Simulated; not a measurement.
# In2O3 (R-3c): the host for defect calculations, part 2 of 3

Before any defect goes in: In2O3 (R-3c) at rest, and how it screens a charge.

Plane-wave PAW DFT, r2SCAN; relaxation of the host's cell and atoms; PAW set soft_1 (the session's first sound run).

So far. Step 3 (Dielectric tensors of the host): The principal values of the electronic dielectric tensor are 4.98, 5.22 and 5.22. The principal values of the static dielectric tensor are 12.14, 12.14 and 15.15.

### 4. Defect free supercell relaxed in its symmetry

This step: plane-wave PAW DFT, r2SCAN; relaxation of the defect-free supercell in its symmetry; PAW set soft_1.

System of this step: In2O3 (R-3c). The cell holds 80 atoms: 32 In and 48 O. Cell: a = 11.607 Å, b = 11.607 Å, c = 11.607 Å, α = 56.7°, β = 56.7°, γ = 56.7°.

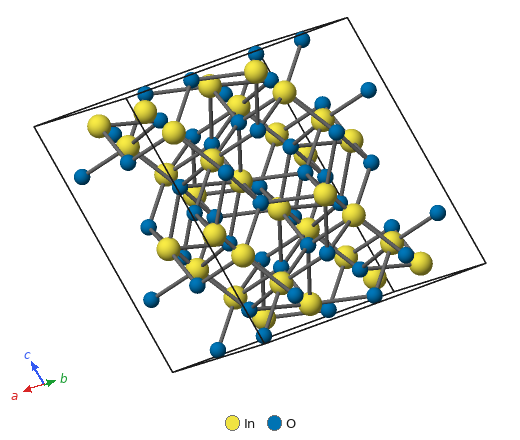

The cell of this step (indium yellow, oxygen blue). Bonds to atoms that aren't drawn are left out.

File pristine.symmetric/input.yaml:

```yaml
crystal:
  lattice:
    - [5.5086956413, 3.1804469446, 9.7089924256]
    - [-5.5086956413, 3.1804469446, 9.7089924256]
    - [0.0, -6.3608937895, 9.7089924583]
  atoms:
    - { symbol: In, position: [0.3214670934, 0.3214670934, 0.3214670934] }
    - { symbol: In, position: [0.4285329066, 0.4285329066, 0.4285329066] }
    - { symbol: In, position: [0.1785329066, 0.1785329066, 0.1785329066] }
    - { symbol: In, position: [0.0714670934, 0.0714670934, 0.0714670934] }
    - { symbol: O, position: [0.0232944329, 0.375, 0.2267055671] }
    - { symbol: O, position: [0.375, 0.2267055671, 0.0232944329] }
    - { symbol: O, position: [0.2267055671, 0.0232944329, 0.375] }
    - { symbol: O, position: [0.4767055671, 0.125, 0.2732944329] }
    - { symbol: O, position: [0.2732944329, 0.4767055671, 0.125] }
    - { symbol: O, position: [0.125, 0.2732944329, 0.4767055671] }
    - { symbol: In, position: [0.3214670934, 0.3214670934, 0.8214670934] }
    - { symbol: In, position: [0.4285329066, 0.4285329066, 0.9285329066] }
    - { symbol: In, position: [0.1785329066, 0.1785329066, 0.6785329066] }
    - { symbol: In, position: [0.0714670934, 0.0714670934, 0.5714670934] }
    - { symbol: O, position: [0.0232944329, 0.375, 0.7267055671] }
    - { symbol: O, position: [0.375, 0.2267055671, 0.5232944329] }
    - { symbol: O, position: [0.2267055671, 0.0232944329, 0.875] }
    - { symbol: O, position: [0.4767055671, 0.125, 0.7732944329] }
    - { symbol: O, position: [0.2732944329, 0.4767055671, 0.625] }
    - { symbol: O, position: [0.125, 0.2732944329, 0.9767055671] }
    - { symbol: In, position: [0.3214670934, 0.8214670934, 0.3214670934] }
    - { symbol: In, position: [0.4285329066, 0.9285329066, 0.4285329066] }
    - { symbol: In, position: [0.1785329066, 0.6785329066, 0.1785329066] }
    - { symbol: In, position: [0.0714670934, 0.5714670934, 0.0714670934] }
    - { symbol: O, position: [0.0232944329, 0.875, 0.2267055671] }
    - { symbol: O, position: [0.375, 0.7267055671, 0.0232944329] }
    - { symbol: O, position: [0.2267055671, 0.5232944329, 0.375] }
    - { symbol: O, position: [0.4767055671, 0.625, 0.2732944329] }
    - { symbol: O, position: [0.2732944329, 0.9767055671, 0.125] }
    - { symbol: O, position: [0.125, 0.7732944329, 0.4767055671] }
    - { symbol: In, position: [0.3214670934, 0.8214670934, 0.8214670934] }
    - { symbol: In, position: [0.4285329066, 0.9285329066, 0.9285329066] }
    - { symbol: In, position: [0.1785329066, 0.6785329066, 0.6785329066] }
    - { symbol: In, position: [0.0714670934, 0.5714670934, 0.5714670934] }
    - { symbol: O, position: [0.0232944329, 0.875, 0.7267055671] }
    - { symbol: O, position: [0.375, 0.7267055671, 0.5232944329] }
    - { symbol: O, position: [0.2267055671, 0.5232944329, 0.875] }
    - { symbol: O, position: [0.4767055671, 0.625, 0.7732944329] }
    - { symbol: O, position: [0.2732944329, 0.9767055671, 0.625] }
    - { symbol: O, position: [0.125, 0.7732944329, 0.9767055671] }
    - { symbol: In, position: [0.8214670934, 0.3214670934, 0.3214670934] }
    - { symbol: In, position: [0.9285329066, 0.4285329066, 0.4285329066] }
    - { symbol: In, position: [0.6785329066, 0.1785329066, 0.1785329066] }
    - { symbol: In, position: [0.5714670934, 0.0714670934, 0.0714670934] }
    - { symbol: O, position: [0.5232944329, 0.375, 0.2267055671] }
    - { symbol: O, position: [0.875, 0.2267055671, 0.0232944329] }
    - { symbol: O, position: [0.7267055671, 0.0232944329, 0.375] }
    - { symbol: O, position: [0.9767055671, 0.125, 0.2732944329] }
    - { symbol: O, position: [0.7732944329, 0.4767055671, 0.125] }
    - { symbol: O, position: [0.625, 0.2732944329, 0.4767055671] }
    - { symbol: In, position: [0.8214670934, 0.3214670934, 0.8214670934] }
    - { symbol: In, position: [0.9285329066, 0.4285329066, 0.9285329066] }
    - { symbol: In, position: [0.6785329066, 0.1785329066, 0.6785329066] }
    - { symbol: In, position: [0.5714670934, 0.0714670934, 0.5714670934] }
    - { symbol: O, position: [0.5232944329, 0.375, 0.7267055671] }
    - { symbol: O, position: [0.875, 0.2267055671, 0.5232944329] }
    - { symbol: O, position: [0.7267055671, 0.0232944329, 0.875] }
    - { symbol: O, position: [0.9767055671, 0.125, 0.7732944329] }
    - { symbol: O, position: [0.7732944329, 0.4767055671, 0.625] }
    - { symbol: O, position: [0.625, 0.2732944329, 0.9767055671] }
    - { symbol: In, position: [0.8214670934, 0.8214670934, 0.3214670934] }
    - { symbol: In, position: [0.9285329066, 0.9285329066, 0.4285329066] }
    - { symbol: In, position: [0.6785329066, 0.6785329066, 0.1785329066] }
    - { symbol: In, position: [0.5714670934, 0.5714670934, 0.0714670934] }
    - { symbol: O, position: [0.5232944329, 0.875, 0.2267055671] }
    - { symbol: O, position: [0.875, 0.7267055671, 0.0232944329] }
    - { symbol: O, position: [0.7267055671, 0.5232944329, 0.375] }
    - { symbol: O, position: [0.9767055671, 0.625, 0.2732944329] }
    - { symbol: O, position: [0.7732944329, 0.9767055671, 0.125] }
    - { symbol: O, position: [0.625, 0.7732944329, 0.4767055671] }
    - { symbol: In, position: [0.8214670934, 0.8214670934, 0.8214670934] }
    - { symbol: In, position: [0.9285329066, 0.9285329066, 0.9285329066] }
    - { symbol: In, position: [0.6785329066, 0.6785329066, 0.6785329066] }
    - { symbol: In, position: [0.5714670934, 0.5714670934, 0.5714670934] }
    - { symbol: O, position: [0.5232944329, 0.875, 0.7267055671] }
    - { symbol: O, position: [0.875, 0.7267055671, 0.5232944329] }
    - { symbol: O, position: [0.7267055671, 0.5232944329, 0.875] }
    - { symbol: O, position: [0.9767055671, 0.625, 0.7732944329] }
    - { symbol: O, position: [0.7732944329, 0.9767055671, 0.625] }
    - { symbol: O, position: [0.625, 0.7732944329, 0.9767055671] }
basis:
  ecutwfc: 500
  xc_grid: 2
hamiltonian:
  xc: r2scan
  pseudopotentials: { kind: paw, paw: { folder: soft_1 } }
kpoints:
  mp_grid: { grid: [1, 1, 1] }
scf:
  occupations: { method: fermi_dirac, width: 0.01 }
  max_iter: 100
  lower_state_search: "off"
output:
  forces: true
relax:
  f_tol: 0.015
  max_steps: 60
  escape_saddle: false
checkpoint:
  write: "../pristine.symmetric.run"
  compress: false
  write_wavefunctions: false
  write_every: 100000
```

Started as:

```bash
$ dft run input.yaml --threads 32 --pin off --max-ram 131891MiB --backend cuda --events-out ev --progress --plain --runs-dir out
```

Numbers of over 12 decimals in the logs are rounded to 6 here.

Log:

```text
[...]
Crystal: 80 atoms, lattice volume = 1020.616 Å³
Basis set: ecut = 500 eV, 25859 PW (Γ), exchange–correlation on 180×180×180 points (8 copies of the dense FFT grid, shifted against one another)
Bands: 432, of which v1, the nominal top of the filled ones, is band 352 counted from 1 (351 counted from 0)
Symmetry: 96 space group operations
[...]
k-points: 1
[...]
SCF iter   1: F=-206883.828618 eV  HF=-206897.736801 eV  |Δ(HF+E_count)|=         —  Δρ=7.39e-2  dr2=4.08e1  dr2_τ=3.81e0  Hψ=1634
[...]
SCF iter   4: F=-206892.643171 eV  HF=-206892.650843 eV  |Δ(HF+E_count)|=   6.42e-2  Δρ=3.34e-3  dr2=7.41e-2  dr2_τ=1.05e-2  Hψ=725
[...]
SCF iter   8: F=-206892.659051 eV  HF=-206892.659051 eV  |Δ(HF+E_count)|=   1.83e-6  Δρ=4.07e-6  dr2=1.75e-7  dr2_τ=1.46e-8  Hψ=1212
SCF 1 converged in 8 iterations: F = -206892.659051 eV  dr2 = 1.75e-7
[...]
relax step   1: F+E_penalty+E_count = -206892.65905084 eV  Δ(F+E_penalty+E_count) = +0.000e0 eV  max|allowed force component| = 2.865e-2 eV/Å  Δτ_max = 0.0000 Å  (8 SCF iters, dr2 threshold 5.63e-6 eV, accepted)
[...]
relax step   2: F+E_penalty+E_count = -206892.65989280 eV  Δ(F+E_penalty+E_count) = -8.420e-4 eV  max|allowed force component| = 1.710e-2 eV/Å  Δτ_max = 0.0043 Å  (7 SCF iters, accepted)
[...]
SCF iter   1: F=-206892.657793 eV  HF=-206892.657711 eV  |Δ(HF+E_count)|=         —  Δρ=4.24e-4  dr2=1.14e-3  dr2_τ=7.25e-3  Hψ=851
[...]
SCF iter   2: F=-206892.658103 eV  HF=-206892.658108 eV  |Δ(HF+E_count)|=   3.97e-4  Δρ=1.65e-4  dr2=1.39e-4  dr2_τ=1.43e-5  Hψ=781
[...]
SCF iter   6: F=-206892.661134 eV  HF=-206892.661134 eV  |Δ(HF+E_count)|=   1.35e-7  Δρ=1.81e-6  dr2=3.52e-8  dr2_τ=2.38e-9  Hψ=1381
SCF 3 converged in 6 iterations: F = -206892.661134 eV  dr2 = 3.52e-8
relax step   3: F+E_penalty+E_count = -206892.66113399 eV  Δ(F+E_penalty+E_count) = -1.241e-3 eV  max|allowed force component| = 2.447e-3 eV/Å  Δτ_max = 0.0019 Å  (6 SCF iters, accepted)
[...]
SCF iter   1: F=-206892.661134 eV  HF=-206892.661134 eV  |Δ(HF+E_count)|=         —  Δρ=1.81e-6  dr2=3.52e-8  dr2_τ=2.38e-9  Hψ=1579
[...]
SCF iter   2: F=-206892.661134 eV  HF=-206892.661134 eV  |Δ(HF+E_count)|=   4.63e-9  Δρ=1.00e-6  dr2=1.32e-8  dr2_τ=3.58e-10  Hψ=930
SCF 4 converged in 2 iterations: F = -206892.661134 eV  dr2 = 1.32e-8
[...]
SCF converged after 2 iterations
Free energy (F): -206892.661134 eV
[...]
Internal energy: -206892.661134 eV  (E = F + TS)
E sigma→0 (E₀):  -206892.661134 eV
Fermi energy:    9.380695 eV
[...]
--- Forces (eV/Å), atoms counted from 1 ---
  atom   1  In    -0.00000000    -0.00000000    -0.00244719
  atom   2  In    -0.00000000     0.00000000     0.00244719
  atom   3  In    -0.00000000     0.00000000     0.00244719
  atom   4  In    -0.00000000    -0.00000000    -0.00244719
  atom   5  O      0.00073785     0.00127799    -0.00000000
  atom   6  O      0.00073785    -0.00127799     0.00000000
  [... 74 more lines of this table ...]
  max |Σ_I F_I| component: 5.20e-18 eV/Å
--- Relaxed structure (3 steps of the walk, 3 accepted, 0 SCFs on fresh bases) ---
  F+E_penalty+E_count = -206892.66113399 eV   max|allowed force component| = 2.447e-3 eV/Å
  atoms:
    - { symbol: In, position: [0.321540, 0.321540, 0.321540] }
    - { symbol: In, position: [0.428460, 0.428460, 0.428460] }
    - { symbol: In, position: [0.178460, 0.178460, 0.178460] }
    - { symbol: In, position: [0.071540, 0.071540, 0.071540] }
    - { symbol: O, position: [0.023521, 0.375, 0.226479] }
    - { symbol: O, position: [0.375, 0.226479, 0.023521] }
  [... 74 more lines of this table ...]
```

Elapsed: 3 s, on 1 × NVIDIA GB200 with 32 threads of Arm Neoverse V2, shared host; peak memory 1.4 GiB.

Hardly anything moved in the relaxation; the energy changed by under 0.2 meV an atom.

### 5. Defect free supercell relaxed from displaced atoms

This step: plane-wave PAW DFT, r2SCAN; relaxation of the defect-free supercell from random displacements, a test of the host's stability; PAW set soft_1.

pristine.rattled/input.yaml, as its differences from pristine.symmetric/input.yaml of step 4:

```diff
@@ -102,6 +102,6 @@
   f_tol: 0.015
-  max_steps: 60
-  escape_saddle: false
+  max_steps: 120
+  random_displacement: { amplitude: 0.06, seed: 4935 }
 checkpoint:
-  write: "../pristine.symmetric.run"
+  write: "../pristine.rattled.run"
   compress: false
```

Log:

```text
[...]
Crystal: 80 atoms, lattice volume = 1020.616 Å³
Basis set: ecut = 500 eV, 25859 PW (Γ), exchange–correlation on 180×180×180 points (8 copies of the dense FFT grid, shifted against one another)
Bands: 432, of which v1, the nominal top of the filled ones, is band 352 counted from 1 (351 counted from 0)
Symmetry: 1 space group operations
k-points: 1
[...]
SCF iter   1: F=-206881.529046 eV  HF=-206895.725973 eV  |Δ(HF+E_count)|=         —  Δρ=7.41e-2  dr2=4.11e1  dr2_τ=3.87e0  Hψ=1622
[...]
SCF iter   3: F=-206890.248868 eV  HF=-206890.610748 eV  |Δ(HF+E_count)|=   4.09e-1  Δρ=8.14e-3  dr2=8.38e-1  dr2_τ=7.80e-2  Hψ=668
[...]
SCF 1 converged in 9 iterations: F = -206890.553373 eV  dr2 = 3.07e-6
[...]
relax step   1: F+E_penalty+E_count = -206890.55337346 eV  Δ(F+E_penalty+E_count) = +0.000e0 eV  max|allowed force component| = 1.624e0 eV/Å  Δτ_max = 0.0000 Å  (9 SCF iters, dr2 threshold 5.63e-6 eV, accepted)
[...]
relax step   2: F+E_penalty+E_count = -206892.11955404 eV  Δ(F+E_penalty+E_count) = -1.566e0 eV  max|allowed force component| = 8.046e-1 eV/Å  Δτ_max = 0.1217 Å  (7 SCF iters, dr2 threshold 1.00e-4 eV, accepted)
relax step   3: F+E_penalty+E_count = -206892.66083808 eV  Δ(F+E_penalty+E_count) = -5.413e-1 eV  max|allowed force component| = 1.662e-2 eV/Å  Δτ_max = 0.0729 Å  (6 SCF iters, dr2 threshold 4.05e-5 eV, accepted)
relax step   4: F+E_penalty+E_count = -206892.66084739 eV  Δ(F+E_penalty+E_count) = -9.306e-6 eV  max|allowed force component| = 1.672e-2 eV/Å  Δτ_max = 0.0000 Å  (5 SCF iters, accepted)
[...]
SCF iter   2: F=-206892.658093 eV  HF=-206892.658088 eV  |Δ(HF+E_count)|=   4.29e-4  Δρ=1.11e-4  dr2=6.35e-5  dr2_τ=6.69e-6  Hψ=824
[...]
SCF iter   6: F=-206892.661135 eV  HF=-206892.661135 eV  |Δ(HF+E_count)|=   4.25e-8  Δρ=1.68e-6  dr2=2.68e-8  dr2_τ=2.00e-9  Hψ=1173
SCF 5 converged in 6 iterations: F = -206892.661135 eV  dr2 = 2.68e-8
relax step   5: F+E_penalty+E_count = -206892.66113463 eV  Δ(F+E_penalty+E_count) = -2.872e-4 eV  max|allowed force component| = 5.803e-4 eV/Å  Δτ_max = 0.0027 Å  (6 SCF iters, accepted)
[...]
SCF iter   1: F=-206892.661135 eV  HF=-206892.661135 eV  |Δ(HF+E_count)|=         —  Δρ=1.68e-6  dr2=2.68e-8  dr2_τ=2.00e-9  Hψ=1579
[...]
SCF iter   2: F=-206892.661135 eV  HF=-206892.661135 eV  |Δ(HF+E_count)|=   6.87e-9  Δρ=8.70e-7  dr2=8.64e-9  dr2_τ=4.35e-10  Hψ=929
SCF 6 converged in 2 iterations: F = -206892.661135 eV  dr2 = 8.64e-9
SCF converged after 2 iterations
Free energy (F): -206892.661135 eV
[...]
Internal energy: -206892.661135 eV  (E = F + TS)
E sigma→0 (E₀):  -206892.661135 eV
Fermi energy:    9.380646 eV
[...]
--- Forces (eV/Å), atoms counted from 1 ---
  atom   1  In     0.00019826    -0.00009392    -0.00025216
  atom   2  In     0.00005908     0.00017962     0.00019095
  atom   3  In    -0.00004516     0.00025099     0.00014958
  atom   4  In    -0.00001404     0.00019940    -0.00002187
  atom   5  O     -0.00008462    -0.00000071     0.00006569
  atom   6  O     -0.00015958     0.00008317     0.00022890
  [... 74 more lines of this table ...]
  max |Σ_I F_I| component: 2.31e-3 eV/Å
--- Relaxed structure (5 steps of the walk, 5 accepted, 0 SCFs on fresh bases) ---
  F+E_penalty+E_count = -206892.66113463 eV   max|allowed force component| = 5.803e-4 eV/Å
  atoms:
    - { symbol: In, position: [0.322117, 0.321599, 0.321345] }
    - { symbol: In, position: [0.429054, 0.428521, 0.428272] }
    - { symbol: In, position: [0.179050, 0.178521, 0.178270] }
    - { symbol: In, position: [0.072116, 0.071596, 0.071344] }
    - { symbol: O, position: [0.024115, 0.375058, 0.226281] }
    - { symbol: O, position: [0.375585, 0.226530, 0.023329] }
  [... 74 more lines of this table ...]
```

Run time: 4.2 s. Hardware: 1 × NVIDIA GB200 with 32 threads; peak memory 1.3 GiB.

Step by step:

```tsv
step	energy less that of the first step (eV)	largest force component (eV/Å)
1	0.0000	1.6240
2	-1.5662	0.8046
3	-2.1075	0.0166
4	-2.1075	0.0167
5	-2.1078	0.0006
```

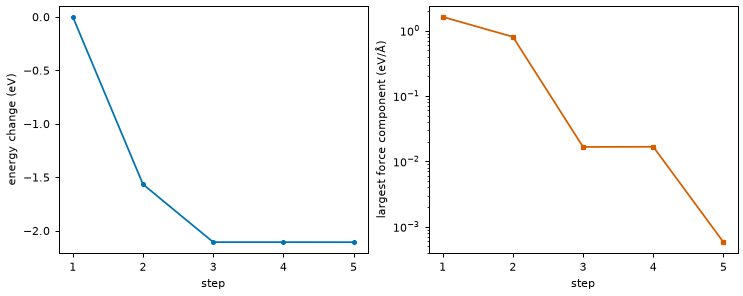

Energy and largest force along the relaxation.

The relaxation ends 26 meV an atom lower than the displaced start, with a largest force component of 5.8e-4 eV/Å.

### 6. Host on a dense mesh

This step: plane-wave PAW DFT, r2SCAN; single point of the defect-free host, a test of the k-point sampling; PAW set soft_1.

System of this step: In2O3 (R-3c). The structure is trigonal, space group R-3c (No. 167). Conventional cell: a = 5.509 Å, b = 5.509 Å, c = 14.563 Å, α = 90.00°, β = 90.00°, γ = 120.00°. Nearest to In lie 6 O at 2.13 to 2.26 Å. Nearest to O lie 4 In at 2.13 to 2.26 Å. Farther neighbours and most contacts between anions are not listed.

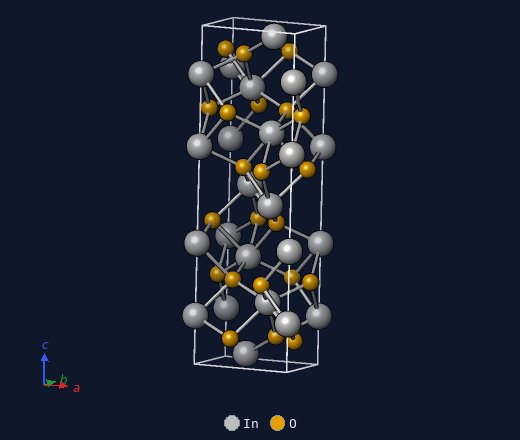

The cell of this step (indium light grey, oxygen orange). Some periodic images of atoms are drawn too.

File dense/input.yaml:

```yaml
crystal:
  lattice:
    - [2.7543478206, 1.5902234723, 4.8544962128]
    - [-2.7543478206, 1.5902234723, 4.8544962128]
    - [0.0, -3.1804468947, 4.8544962291]
  atoms:
    - { symbol: In, position: [0.6429341869, 0.6429341869, 0.6429341869] }
    - { symbol: In, position: [0.8570658131, 0.8570658131, 0.8570658131] }
    - { symbol: In, position: [0.3570658131, 0.3570658131, 0.3570658131] }
    - { symbol: In, position: [0.1429341869, 0.1429341869, 0.1429341869] }
    - { symbol: O, position: [0.0465888658, 0.75, 0.4534111342] }
    - { symbol: O, position: [0.75, 0.4534111342, 0.0465888658] }
    - { symbol: O, position: [0.4534111342, 0.0465888658, 0.75] }
    - { symbol: O, position: [0.9534111342, 0.25, 0.5465888658] }
    - { symbol: O, position: [0.5465888658, 0.9534111342, 0.25] }
    - { symbol: O, position: [0.25, 0.5465888658, 0.9534111342] }
basis:
  ecutwfc: 500
  xc_grid: 2
hamiltonian:
  xc: r2scan
  pseudopotentials: { kind: paw, paw: { folder: soft_1 } }
kpoints:
  mp_grid: { grid: [6, 6, 6] }
scf:
  occupations: { method: fermi_dirac, width: 0.01 }
  max_iter: 100
  lower_state_search: "off"
checkpoint:
  write: "../dense.run"
  compress: false
  write_wavefunctions: false
  write_every: 100000
```

Log:

```text
[...]
device memory: the entry about to start is reckoned to put 4.0 GiB on a device that reports 182.5 GiB free
GPU FFT provider: cuFFT
GPU libraries: cuBLAS 13.8.1, cuFFT 12.4.0, cuSOLVER 12.3.2
GPU matrix products: emulated (plane waves: as basis.precision tells), large ones in fixed point in workspaces of 1.00 GiB
Crystal: 10 atoms, lattice volume = 127.577 Å³
Basis set: ecut = 500 eV, 3227 PW (Γ), exchange–correlation on 90×90×90 points (8 copies of the dense FFT grid, shifted against one another)
Bands: 54, of which v1, the nominal top of the filled ones, is band 44 counted from 1 (43 counted from 0)
Symmetry: 12 space group operations
[...]
k-points: 32 of 216
[...]
GPU buffer pool allocated for 91125 grid points (all kernels)
GPU transforms: local potential and band sums: pruned to the plane-wave sphere, on 45×45×45
[...]
SCF iter   1: F=-25860.617813 eV  HF=-25862.320233 eV  |Δ(HF+E_count)|=         —  Δρ=7.34e-2  dr2=4.99e0  dr2_τ=4.62e-1  Hψ=6871
[...]
SCF iter   8: F=-25861.689766 eV  HF=-25861.689766 eV  |Δ(HF+E_count)|=   1.68e-7  Δρ=4.09e-6  dr2=2.19e-8  dr2_τ=1.30e-9  Hψ=3909
SCF 1 converged in 8 iterations: F = -25861.689766 eV  dr2 = 2.19e-8
[...]
SCF converged after 8 iterations
Free energy (F): -25861.689766 eV
[...]
Internal energy: -25861.689766 eV  (E = F + TS)
E sigma→0 (E₀):  -25861.689766 eV
Fermi energy:    9.390269 eV
[...]
```

Elapsed: 1.7 s, on 1 × NVIDIA GB200 with 32 threads; peak memory 1.1 GiB.

### 7. Defect free supercell at the zone centre

System of this step: In2O3 (R-3c). The cell holds 80 atoms: 32 In and 48 O. Its edges and angles: a = 11.607 Å, b = 11.607 Å, c = 11.607 Å, α = 56.7°, β = 56.7°, γ = 56.7°.

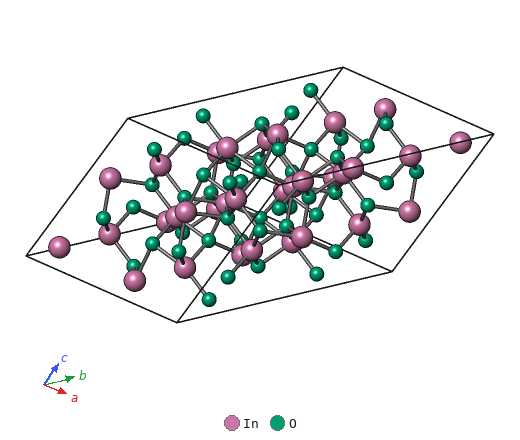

The cell of this step (indium pink, oxygen teal). Bonds to atoms that aren't drawn are left out.

pristine.sampling_gamma/input.yaml, as its differences from pristine.rattled/input.yaml of step 5:

```diff
@@ -98,10 +98,4 @@
   lower_state_search: "off"
-output:
-  forces: true
-relax:
-  f_tol: 0.015
-  max_steps: 120
-  random_displacement: { amplitude: 0.06, seed: 4935 }
 checkpoint:
-  write: "../pristine.rattled.run"
+  write: "../pristine.sampling_gamma.run"
   compress: false
```

Log:

```text
[...]
GPU FFT provider: cuFFT
GPU libraries: cuBLAS 13.8.1, cuFFT 12.4.0, cuSOLVER 12.3.2
[...]
Crystal: 80 atoms, lattice volume = 1020.616 Å³
Basis set: ecut = 500 eV, 25859 PW (Γ), exchange–correlation on 180×180×180 points (8 copies of the dense FFT grid, shifted against one another)
Bands: 432, of which v1, the nominal top of the filled ones, is band 352 counted from 1 (351 counted from 0)
Symmetry: 96 space group operations
[...]
k-points: 1
[...]
GPU buffer pool allocated for 729000 grid points (all kernels)
[...]
SCF iter   1: F=-206883.828615 eV  HF=-206897.736800 eV  |Δ(HF+E_count)|=         —  Δρ=7.39e-2  dr2=4.08e1  dr2_τ=3.81e0  Hψ=1634
[...]
SCF iter   9: F=-206892.659051 eV  HF=-206892.659051 eV  |Δ(HF+E_count)|=   3.25e-8  Δρ=1.00e-6  dr2=1.00e-8  dr2_τ=5.10e-10  Hψ=778
SCF 1 converged in 9 iterations: F = -206892.659051 eV  dr2 = 1.00e-8
[...]
SCF converged after 9 iterations
Free energy (F): -206892.659051 eV
[...]
Internal energy: -206892.659051 eV  (E = F + TS)
E sigma→0 (E₀):  -206892.659051 eV
Fermi energy:    9.381059 eV
[...]
```

Elapsed: 1.8 s, on 1 × NVIDIA GB200 with 32 threads; peak memory 1.3 GiB.

(Part 2 of 3 ends here.)

[Logs are printed without paths, hosts, clocks, repeated set-up lines and the standing remarks that a program may print on its own settings, such as how far it seeks lower states.]

[Hosts, paths, dates, database ids (printed as entryN), source tags and the programs' standing remarks are cut or masked in the printed files.]

[Runs of the host that timed out are not shown.]

[For some hosts the program warned that the k-mesh of the response run may be too coarse for force constants and the static dielectric constant; such warnings are not always shown.]

[The program warned that the k-mesh of a response run behind this text may be too coarse: force constants, and the static dielectric constant and all else formed from them, are not shown converged.]
